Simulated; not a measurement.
**Field-gradient calculation, with input and output: GdGa15N16 (part 1 of 3)**

The run: field-gradient calculation of GdGa15N16 (defect cell, 32 atoms in the cell). Method and program: DFT, PBE, plane waves, PAW, spin-polarised.

Figures and captions count atoms from 1; the log counts them from 0 in places.

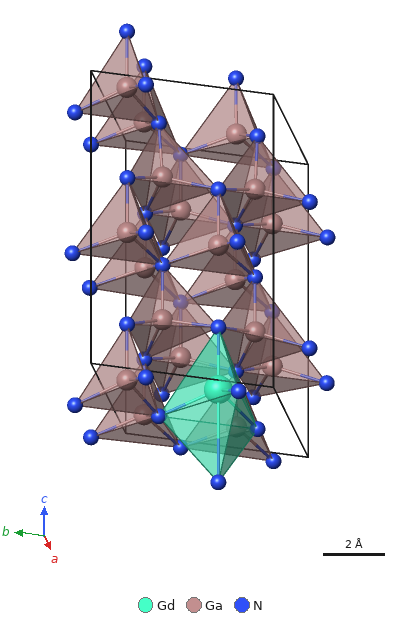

Figure 1. The structure (polyhedral view of the cell of the calculation, seen at an oblique angle; polyhedra are completed across the faces of the cell). An atom can appear more than once, as a periodic image.

Input file
```yaml
crystal:
  lattice:
    - [6.36, 0.0, 0.0]
    - [-3.18, 5.507921568, 0.0]
    - [0.0, 0.0, 10.332]
  atoms:
    - { symbol: Gd, position: [0.1673200074, 0.3338107318, 0.0051838603], spin: 7.0 }
    - { symbol: Ga, position: [0.1673223912, 0.3338141722, 0.4978638642] }
    - { symbol: Ga, position: [0.1711414818, 0.8357222578, -0.002874146] }
    - { symbol: Ga, position: [0.1641717678, 0.8322387422, 0.4999874075] }
    - { symbol: Ga, position: [0.6654154941, 0.329998876, -0.0028773047] }
    - { symbol: Ga, position: [0.6689002965, 0.3369671981, 0.4999883302] }
    - { symbol: Ga, position: [0.6654144946, 0.8357214565, -0.0028763168] }
    - { symbol: Ga, position: [0.6689001416, 0.8322390028, 0.4999883944] }
    - { symbol: Ga, position: [0.3367116472, 0.164430399, 0.2564126415] }
    - { symbol: Ga, position: [0.3364268372, 0.1647101876, 0.7435228365] }
    - { symbol: Ga, position: [0.336711678, 0.6725877417, 0.2564130923] }
    - { symbol: Ga, position: [0.3364271256, 0.672021551, 0.74352418] }
    - { symbol: Ga, position: [0.828553259, 0.1644295577, 0.256412051] }
    - { symbol: Ga, position: [0.8291174047, 0.1647110094, 0.7435208053] }
    - { symbol: Ga, position: [0.8339916085, 0.6671486617, 0.2468698696] }
    - { symbol: Ga, position: [0.8339925214, 0.6671480725, 0.7502646497] }
    - { symbol: "N", position: [0.1673251004, 0.3338161081, 0.21749048] }
    - { symbol: "N", position: [0.1673240153, 0.3338140399, 0.6882453569] }
    - { symbol: "N", position: [0.1688919708, 0.8345989974, 0.1870063219] }
    - { symbol: "N", position: [0.1628869365, 0.8315957696, 0.6856079598] }
    - { symbol: "N", position: [0.6665414694, 0.3322485723, 0.1870041967] }
    - { symbol: "N", position: [0.6695430802, 0.3382523523, 0.6856087582] }
    - { symbol: "N", position: [0.666541282, 0.8345986667, 0.1870051429] }
    - { symbol: "N", position: [0.6695436262, 0.8315950851, 0.6856086833] }
    - { symbol: "N", position: [0.3359411462, 0.1651986448, 0.4427891582] }
    - { symbol: "N", position: [0.3475521096, 0.153588461, 0.9276195461] }
    - { symbol: "N", position: [0.3359411606, 0.6710485383, 0.4427894468] }
    - { symbol: "N", position: [0.3475517923, 0.6942676539, 0.9276208573] }
    - { symbol: "N", position: [0.8300888584, 0.165197457, 0.4427885101] }
    - { symbol: "N", position: [0.8068695424, 0.1535874656, 0.9276183927] }
    - { symbol: "N", position: [0.8339902583, 0.6671481358, 0.4345273464] }
    - { symbol: "N", position: [0.83399393, 0.6671500301, 0.9393456277] }
magnetization:
  spin_polarized: true
kpoints:
  mp_grid: { grid: [4, 4, 2] }
scf:
  occupations: { method: fermi_dirac, width: 0.01 }
hamiltonian:
  xc: pbe
  pseudopotentials: { kind: paw }
output:
  forces: true
  stress: true
  populations: true
  efg:
    quadrupole_moments_barn: { Gd: 1.27, Ga: 0.107, "N": 0.02044 }
    contact_densities: true
  write_density: true
  write_potential: true
  elf: true
  volumetric_format: npy
basis:
  xc_grid: 1
```

Machine: 4 threads of Arm Neoverse V2, 24 GiB of memory available, shared host.

Launch command:
```bash
dft run input.yaml --threads 4 --pin off --max-ram 10240MiB --backend cpu --events-out ev --progress --plain --runs-dir out
```

The program's output
```
Warning: the atoms were moved onto the symmetric positions of the space group found under crystal.symmetry.tolerance 1.0e-5 (fractional; no operation is sought that the atoms, as they stand in a round, miss by more than twice it, and no atom is moved by as much as it), and the run uses the moved positions. Before a round's move an operation carried an atom to 5.29e-5 Å from where it should land, the largest such distance. Atom 0 (counting from 0) moved farthest, by 2.65e-5 Å; the longest move in fractions of the cell, of whichever atom, is 0.58 of the tolerance, in 1 round. To run the atoms as typed, lower crystal.symmetry.tolerance until the operations that they miss are no longer found, or set crystal.symmetry.detect: false (a key that needs symmetry detection or time reversal refuses this as the deck is read). The positions used, in the order of the run's atom list: position: [0.16732430526666667, 0.33381475820520834, 0.0051838603]; position: [0.16732430526666667, 0.33381475820520834, 0.4978638642]; position: [0.17114082783333331, 0.8357230194885417, -0.002875922499999995]; position: [0.16417211556666667, 0.8322386633552084, 0.4999880440333333]; position: [0.6654160439833333, 0.3299982356385417, -0.0028759224999999893]; position: [0.6689004001166666, 0.33696694790520837, 0.4999880440333333]; position: [0.6654160439833333, 0.8357230194885417, -0.002875922500000016]; position: [0.6689004001166666, 0.8322386633552084, 0.4999880440333333]; position: [0.3367102604166667, 0.1644288030552083, 0.2564125949333333]; position: [0.33642777125, 0.16471129222187497, 0.7435226072666666]; position: [0.3367102604166667, 0.6725866685052083, 0.2564125949333333]; position: [0.33642777125, 0.6720216901718751, 0.7435226072666666]; position: [0.8285523949666667, 0.1644288030552083, 0.2564125949333333]; position: [0.8291173733, 0.16471129222187497, 0.7435226072666666]; position: [0.8339909719333333, 0.6671480915385417, 0.2468698696]; position: [0.8339909719333334, 0.6671480915385417, 0.7502646497]; position: [0.16732430526666667, 0.33381475820520834, 0.21749048]; position: [0.16732430526666667, 0.33381475820520834, 0.6882453569]; position: [0.16889123300000003, 0.8345982220718751, 0.1870052205]; position: [0.16288631963333336, 0.8315957653885416, 0.6856084671]; position: [0.6665408414, 0.33224783047187495, 0.1870052205]; position: [0.6695432980833333, 0.33825274383854165, 0.6856084671]; position: [0.6665408414, 0.8345982220718751, 0.1870052205]; position: [0.6695432980833333, 0.8315957653885416, 0.6856084671]; position: [0.3359413354833333, 0.16519772798854168, 0.44278903836666667]; position: [0.3475512652833333, 0.15358779818854168, 0.9276195987]; position: [0.3359413354833333, 0.6710488186385417, 0.44278903836666667]; position: [0.3475512652833333, 0.6942686782385417, 0.9276195987]; position: [0.8300902448333334, 0.16519772798854168, 0.44278903836666667]; position: [0.8068703852333333, 0.15358779818854168, 0.9276195987]; position: [0.8339909719333333, 0.6671480915385417, 0.4345273464]; position: [0.8339909719333333, 0.6671480915385417, 0.9393456277]; The lattice was moved too: crystal.lattice keeps the space group found at crystal.symmetry.tolerance 1.0e-5 only nearly: the operation that it misses by the most changes a squared length by the fraction 2.17e-11. The run uses the lattice that is a stretch of the typed one, with no rotation, onto the one that keeps every operation to a double's rounding (on a very oblique basis the stretch itself rounds by more); the deck's lattice vector that moved farthest moved by 3.99e-11 Å. To run the lattice as typed, set crystal.symmetry.detect: false, as for the atoms. crystal.lattice made exact, in Å and degrees: [[6.359999999960146, 0.0, 0.0], [-3.179999999980073, 5.507921568034515, 0.0], [0.0, 0.0, 10.332]]. Pasted over the deck's crystal.lattice, beside positions in fractional coordinates, it runs the same cell (given as lengths and angles, that cell in the form's own orientation, a rigid turn of the misfit's size from the one run here, for which a checkpoint.post_process_only pass over this run's state can be refused: where this run relaxes nothing, give such a pass this deck's own crystal.lattice, as typed; behind a relaxation, as crystal.lattice, the state's own cell, identity.cell in its checkpoint.json), and a matrix so pasted ends this notice, except on a very skew basis of the lattice, where the rounding of the pasted numbers themselves can read as a misfit: the cell is then moved again, and that move is told again. The lattice as run is in this notice's lattice.as_run_ang field (Run.prep()["deck_notices"] in Python, the deck_notice line of an events file, deck_notices of dft run --dry-run=json, or deck_notices in record.json in the deck's checkpoint.write directory).
Gd: projections on atomic orbitals take those of the free atom [Kr 4d10] 4f7 5s2 5p6 5d1 6s2, of charge +0.00 (hamiltonian.pseudopotentials.projection_atoms); the dataset's partial waves leave at most 2.5e-4 of an orbital's norm unspanned inside its sphere
Gd: output.efg is read without spin–orbit coupling, which moves field gradients at and beside such atoms by some per cent and up to a factor of two; PAW files take it under magnetization.noncollinear and magnetization.spin_orbit
Engine: dft, aarch64-unknown-linux-gnu
Pseudopotentials: kind: paw
Pseudopotential: Gd, paw, valence charge 18, recommended cutoff 420 eV (normal), Gd.paw
Pseudopotential: Ga, paw, valence charge 13, recommended cutoff 420 eV (normal), Ga.paw
Pseudopotential: N, paw, valence charge 5, recommended cutoff 420 eV (normal), N.paw
Functional definition: PBE
  parameter kappa = 0.804
  parameter beta = 0.06672455060314922
  exchange = pbe_x(kappa = kappa, mu = beta*pi^2/3)
  correlation = pbe_c(beta = beta)
Crystal: 32 atoms, lattice volume = 361.934 Å³
Basis set: ecut = 420 eV, 7067 PW (Γ)
Bands: 182, of which v1, the nominal top of the filled ones, is band 147 counted from 1 (146 counted from 0)
Symmetry: 6 space group operations
Space group: P3m1 (ITA 156), of the structure as read, at distance tolerance 7.1e-5 Å
Magnetic group: BNS 156.49 (UNI 1279), of the structure as read, at distance tolerance 7.1e-5 Å
k-points: 8 of 32 (time reversal used)
Non-local potential: Gd, projectors of the file, l = 0: 3, l = 1: 2, l = 2: 2, l = 3: 3
Non-local potential: Ga, projectors of the file, l = 0: 2, l = 1: 2, l = 2: 3, l = 3: 1
Non-local potential: N, projectors of the file, l = 0: 2, l = 1: 2, l = 2: 1
PAW form: soft (Blöchl's): semilocal exchange-correlation on the pseudo side does not see the compensation charge
PAW one-centre angular grid: Gd, 590 points (default); XC on 64 Gauss nodes
PAW one-centre angular grid: Ga, 590 points (default); XC on 64 Gauss nodes
PAW one-centre angular grid: N, 110 points (default); XC on 64 Gauss nodes
Initial density: superposition of atomic densities (chi_scale 0.1, normalization cell, long waves kept (reshape's long-wave potential 0.51 eV rms))
Starting moments: Σ|m| = 7 μB on 1 of 32 sites
Initial wavefunctions: pseudopotential atomic-orbital guess
Functional: x = pbe(κ = 0.804, μ = 0.2195149727645171), c = pbe(β = 0.06672455060314922)
SCF iter   1: F=—  HF=-72250.054932 eV  |F-HF|=—  |Δ(HF+E_count)|=         —  Δρ=5.40e-2 (↑5.40e-2 ↓5.29e-2)  dr2=5.25e1  dr2_m=1.20e-1  M=6.896 μB ∫|m|=6.975 μB  β_m=0.30  ethr=3.10e-3  ⟨swp⟩=5.6  Hψ=10046  notcnv=0  defer=70
Mixer restart at iter 1: flushing history
preconditioner: auto → Kerker (q_TF=auto, 2.634 Å⁻¹)  [metal: Δε(μ)=0.007 eV  Ē_g=15.663 eV  σ=0.010 eV  W_gap=0.17  n_scr=110 (ndim 8)  ℏωp=33.3 eV  f_vac=0.000  D(μ)=11.86/eV (n_scr^D=98)]
spin=Collinear: Kerker preconditioning applied to the charge; magnetization (m = ρ↑ − ρ↓) channel mixes plain (no charge-response kernel on spin).
SCF iter   2: F=—  HF=-72242.122318 eV  |F-HF|=—  |Δ(HF+E_count)|=    7.93e0  Δρ=3.46e-2 (↑3.46e-2 ↓3.40e-2)  dr2=2.61e1  dr2_m=5.45e-2  M=6.968 μB ∫|m|=7.032 μB  β_m=0.53  ethr=3.10e-3  ⟨swp⟩=2.4  Hψ=4283  notcnv=0  defer=403
SCF iter   3: F=—  HF=-72236.316441 eV  |F-HF|=—  |Δ(HF+E_count)|=    5.81e0  Δρ=1.15e-2 (↑1.15e-2 ↓1.14e-2)  dr2=6.41e0  dr2_m=5.12e-3  M=7.000 μB ∫|m|=7.066 μB  β_m=0.73  ethr=3.10e-3  ⟨swp⟩=2.9  Hψ=4414  notcnv=0  defer=401
SCF iter   4: F=—  HF=-72235.419826 eV  |F-HF|=—  |Δ(HF+E_count)|=   8.97e-1  Δρ=5.90e-3 (↑5.65e-3 ↓5.90e-3)  dr2=1.89e0  dr2_m=1.08e-3  M=7.000 μB ∫|m|=7.092 μB  β_m=0.66  ethr=2.19e-3  ⟨swp⟩=2.9  Hψ=5817  notcnv=0  defer=404
SCF iter   5: F=—  HF=-72235.358027 eV  |F-HF|=—  |Δ(HF+E_count)|=   6.18e-2  Δρ=3.97e-3 (↑3.35e-3 ↓3.97e-3)  dr2=1.04e0  dr2_m=1.23e-2  M=7.000 μB ∫|m|=7.106 μB  β_m=0.83  ethr=6.44e-4  ⟨swp⟩=3.1  Hψ=5836  notcnv=0  defer=448
SCF iter   6: F=—  HF=-72235.230520 eV  |F-HF|=—  |Δ(HF+E_count)|=   1.28e-1  Δρ=1.85e-3 (↑1.76e-3 ↓1.85e-3)  dr2=3.08e-1  dr2_m=2.53e-3  M=7.000 μB ∫|m|=7.153 μB  β_m=0.81  ethr=3.55e-4  ⟨swp⟩=2.4  Hψ=5420  notcnv=0  defer=448
SCF iter   7: F=—  HF=-72235.188700 eV  |F-HF|=—  |Δ(HF+E_count)|=   4.18e-2  Δρ=1.63e-3 (↑1.22e-3 ↓1.63e-3)  dr2=1.45e-1  dr2_m=1.89e-3  M=7.000 μB ∫|m|=7.159 μB  β_m=0.90  ethr=1.05e-4  ⟨swp⟩=2.9  Hψ=3576  notcnv=0  defer=453
SCF iter   8: F=—  HF=-72235.196118 eV  |F-HF|=—  |Δ(HF+E_count)|=   7.42e-3  Δρ=1.21e-3 (↑1.15e-3 ↓1.21e-3)  dr2=7.20e-2  dr2_m=3.48e-4  M=7.000 μB ∫|m|=7.150 μB  β_m=0.79  ethr=4.96e-5  ⟨swp⟩=2.9  Hψ=5465  notcnv=0  defer=453
SCF iter   9: F=—  HF=-72235.175497 eV  |F-HF|=—  |Δ(HF+E_count)|=   2.06e-2  Δρ=6.33e-4 (↑6.33e-4 ↓5.01e-4)  dr2=1.20e-2  dr2_m=5.94e-5  M=7.000 μB ∫|m|=7.143 μB  β_m=0.75  ethr=2.46e-5  ⟨swp⟩=3.1  Hψ=5464  notcnv=0  defer=453
SCF iter  10: F=—  HF=-72235.172989 eV  |F-HF|=—  |Δ(HF+E_count)|=   2.51e-3  Δρ=2.92e-4 (↑2.85e-4 ↓2.92e-4)  dr2=2.88e-3  dr2_m=4.74e-6  M=7.000 μB ∫|m|=7.142 μB  β_m=0.84  ethr=4.11e-6  ⟨swp⟩=2.4  Hψ=5413  notcnv=0  defer=453
SCF iter  11: F=—  HF=-72235.173022 eV  |F-HF|=—  |Δ(HF+E_count)|=   3.30e-5  Δρ=1.57e-4 (↑1.44e-4 ↓1.57e-4)  dr2=6.54e-4  dr2_m=6.07e-7  M=7.000 μB ∫|m|=7.141 μB  β_m=0.92  ethr=9.82e-7  ⟨swp⟩=2.0  Hψ=5539  notcnv=0  defer=453
SCF iter  12: F=—  HF=-72235.173044 eV  |F-HF|=—  |Δ(HF+E_count)|=   2.24e-5  Δρ=6.62e-5 (↑6.62e-5 ↓6.53e-5)  dr2=1.66e-4  dr2_m=9.43e-7  M=7.000 μB ∫|m|=7.142 μB  β_m=0.96  ethr=2.23e-7  ⟨swp⟩=2.0  Hψ=5348  notcnv=0  defer=453
SCF iter  13: F=—  HF=-72235.173019 eV  |F-HF|=—  |Δ(HF+E_count)|=   2.49e-5  Δρ=4.44e-5 (↑4.44e-5 ↓4.24e-5)  dr2=3.86e-5  dr2_m=3.37e-8  M=7.000 μB ∫|m|=7.142 μB  β_m=0.95  ethr=5.68e-8  ⟨swp⟩=2.0  Hψ=5316  notcnv=0  defer=454
SCF iter  14: F=—  HF=-72235.173016 eV  |F-HF|=—  |Δ(HF+E_count)|=   3.44e-6  Δρ=2.31e-5 (↑2.31e-5 ↓2.09e-5)  dr2=1.10e-5  dr2_m=2.40e-7  M=7.000 μB ∫|m|=7.142 μB  β_m=0.82  ethr=1.32e-8  ⟨swp⟩=2.0  Hψ=5300  notcnv=0  defer=454
SCF iter  15: F=—  HF=-72235.173012 eV  |F-HF|=—  |Δ(HF+E_count)|=   3.64e-6  Δρ=1.63e-5 (↑1.63e-5 ↓1.19e-5)  dr2=4.65e-6  dr2_m=5.22e-8  M=7.000 μB ∫|m|=7.141 μB  β_m=0.70  ethr=3.75e-9  ⟨swp⟩=2.0  Hψ=5344  notcnv=0  defer=454
SCF iter  16: F=—  HF=-72235.173010 eV  |F-HF|=—  |Δ(HF+E_count)|=   1.88e-6  Δρ=5.20e-6 (↑5.17e-6 ↓5.20e-6)  dr2=9.69e-7  dr2_m=3.15e-10  M=7.000 μB ∫|m|=7.141 μB  β_m=0.85  ethr=1.59e-9  ⟨swp⟩=2.0  Hψ=5246  notcnv=0  defer=454
SCF iter  17: F=—  HF=-72235.173010 eV  |F-HF|=—  |Δ(HF+E_count)|=   1.98e-7  Δρ=3.69e-6 (↑3.62e-6 ↓3.69e-6)  dr2=2.31e-7  dr2_m=4.82e-11  M=7.000 μB ∫|m|=7.141 μB  β_m=0.72  ethr=3.31e-10  ⟨swp⟩=2.0  Hψ=5256  notcnv=0  defer=454
SCF iter  18: F=-72235.173010 eV  HF=-72235.173010 eV  |F-HF|=5.78e-8  |Δ(HF+E_count)|=   4.20e-8  Δρ=1.49e-6 (↑1.49e-6 ↓1.44e-6)  dr2=7.54e-8  dr2_m=5.72e-10  M=7.000 μB ∫|m|=7.141 μB  ethr=3.41e-11  ⟨swp⟩=17.1  Hψ=24627  notcnv=0
SCF 1 converged in 18 iterations: F = -72235.173010 eV  dr2 = 7.54e-8
  greatest PAW one-centre occupation: 1.000 electrons in one spin orbital (limit 2), on the Gd atom at site 0 (counted from 0), in its partial waves of l = 0
```

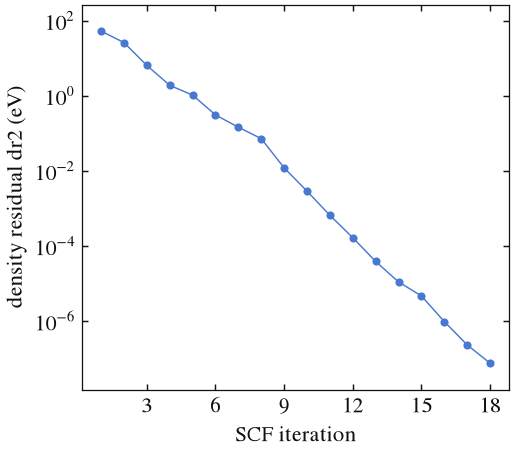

Figure 2. Convergence of the self-consistent field: density residual dr2 against the SCF iteration. The residual falls at every step.

```
SCF converged after 18 iterations
Magnetization: 7.0000 μB (150.0000 up, 143.0000 down)
Absolute magnetization: 7.1420 μB (∫|ρ↑−ρ↓|, with the PAW one-centre terms)
Spin contamination: 0.0109 ħ² per cell (⟨S²⟩ above its minimum at these occupations)
Per-site moments (μB) at R_I (Å): [(6.6802405532794875, 0.8831599483565306), (0.0003799963049076238, 0.8013497789559819), (0.000691788673921872, 0.7819311424673532), (-2.907407930415686e-6, 0.7911103559768186), (0.0006917886739241459, 0.7819311424673532), (-2.9074079304381757e-6, 0.7911103559768186), (0.0006917886739216764, 0.7819311424673532), (-2.907407930439409e-6, 0.7911103559768186), (0.0005708241492932515, 0.7873684637902235), (0.00013177604577312846, 0.7862385859429565), (0.0005708241492933256, 0.7873684637902233), (0.00013177604577337015, 0.7862385859429565), (0.0005708241492930237, 0.7873684637902233), (0.00013177604577347237, 0.7862385859429565), (4.022726628385071e-5, 0.79978678324776), (1.540172177091163e-5, 0.7964456510153246), (-0.01205091451251796, 0.7873684637902233), (0.005056803399442733, 0.803715933457541), (0.004579170829847755, 0.8025361306971334), (-0.00020809449389207432, 0.7911103559768186), (0.0045791708298478775, 0.802536130697133), (-0.00020809449389202822, 0.7911103559768186), (0.004579170829848122, 0.8025361306971327), (-0.0002080944938917906, 0.7911103559768186), (0.00018058850380291567, 0.7943347676649656), (-0.01587331231078622, 0.7819311424673532), (0.0001805885038029804, 0.7943347676649656), (-0.01587331231078593, 0.7819311424673532), (0.0001805885038030966, 0.7943347676649656), (-0.015873312310785457, 0.7819311424673534), (2.662571353399447e-5, 0.79978678324776), (0.007595116459519244, 0.8046182138388783)]
Free energy (F): -72235.173010 eV
Harris-Foulkes:  -72235.173010 eV  (|F-HF|=5.78e-8)
Internal energy: -72235.173010 eV  (E = F + TS)
E sigma→0 (E₀):  -72235.173010 eV
Fermi energy:    11.468466 eV
--- Per-component energies (eV) ---
  E_band       = 135.026972
  E_kinetic    = 4279.675057
  E_local      = -30912.047450  (includes V_loc(G=0)·N_el)
  E_nonlocal   = 7449.383740
  E_hartree    = 14178.829992
  E_xc         = -2239.461988
  E_vxc        = -2360.190942  (∫ρ·V_xc dr)
  E_paw        = -38380.101577  (= ΣΔE_a)
  E_vpaw       = -6679.430225  (= ΣTr[D̂ρ^β])
  E_aug_tail   = 0.000398  (compensation charges beyond the density's cutoff)
  E_ewald      = -26611.451183
  E_smearing   = -0.000000  (= −TS)
  E_closure    = -0.000000  (closes the sum)
  Σ components = -72235.173010   (vs F -72235.173010, Δ=0.00e0)
```

The run behind this (32 atoms in its input) took 76 s (wall time) on 4 threads of Arm Neoverse V2. The machine was shared with other jobs. The program was a development build.
